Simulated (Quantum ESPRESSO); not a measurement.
# InSe: electron bands

A single layer of InSe with a hexagonal cell, 5.5 Å from its lowest to its highest nuclei; a = 4.000 Å in the plane. The bands below were calculated in Quantum ESPRESSO with the PBE functional (a plane-wave cutoff of 544 eV and 12 × 12 × 1 k-points). Dots are the computed points. Zero is the top of the valence band.

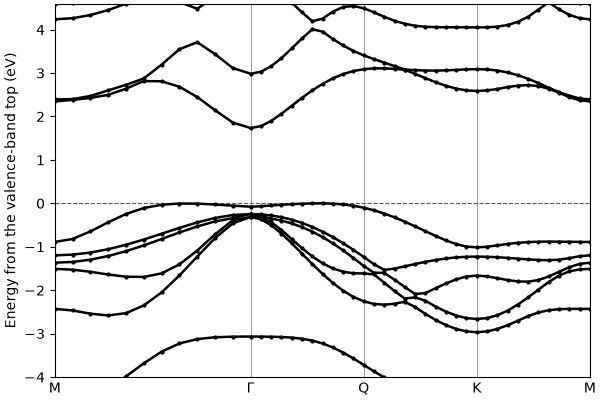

## Read from the plot

1. Where on the path is the highest filled state?
2. Where is the bottom of the conduction band?
3. Is the gap on this path direct, and how large is it?

## Answers

1. Between Q and Γ (about 36 % of the way from Q). Another maximum, between Γ and M (about 36 % of the way from Γ), lies only 4 meV lower.
2. At Γ.
3. Indirect, 1.73 eV; the smallest vertical gap is 1.81 eV.

Gaps from PBE tend to fall short of measured ones, often by a third or more. Spin–orbit coupling is left out.

Wall times in the study that this comes from, which may hold more runs than are used here (Quantum ESPRESSO's pw.x, PBE, InSe, 4 atoms, cutoff 544.2 eV), all on 4 MPI ranks of Intel Xeon 6975P-C (Granite Rapids), shared host:

| run | k-mesh | wall time |
| --- | --- | --- |
| SCF | 12×12×1 | 39 s |
| bands at fixed density | – | 43 s |

Each time is that of one step. Some steps read the files of earlier runs, which need not all be listed here.

[This study's Quantum ESPRESSO runs used version 7.5.]
